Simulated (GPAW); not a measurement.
# Energy loss in PbTe at growing momentum

PbTe in the cubic space group Fm3̄m, with a = 6.462 Å. GPAW computed the loss function with PBE in the random-phase approximation, with local fields, on 8 × 8 × 8 k-points and with Lorentzian lines of 0.40 eV full width. Each curve belongs to one momentum that the fast electron hands over, and is widened by a Gaussian of 0.8 eV, much as a spectrometer would do.

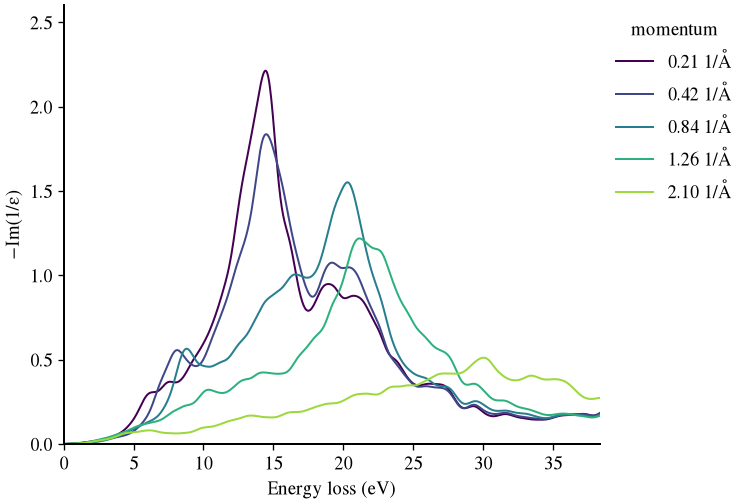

| momentum (1/Å) | highest point (eV) | its height |
| --- | --- | --- |
| 0.21 | 14.5 | 2.21 |
| 0.42 | 14.5 | 1.84 |
| 0.84 | 20.3 | 1.55 |
| 1.26 | 21.2 | 1.22 |
| 2.10 | 30.1 | 0.51 |

The highest point moves up with momentum, from 14.5 to 30.1 eV. Such a step can come from weight that passes from one maximum to another, rather than from one excitation that shifts. The momentum points along a body diagonal of the cube.

Small ripples in the curves can come from the mesh.

The run (GPAW, whole script, PBE, TePb, 2 atoms, k-mesh 8×8×8, cutoff 450 eV, screening cutoff 50 eV) took 21 s on 8 MPI ranks of Intel Xeon Platinum 8488C (Sapphire Rapids), shared host.
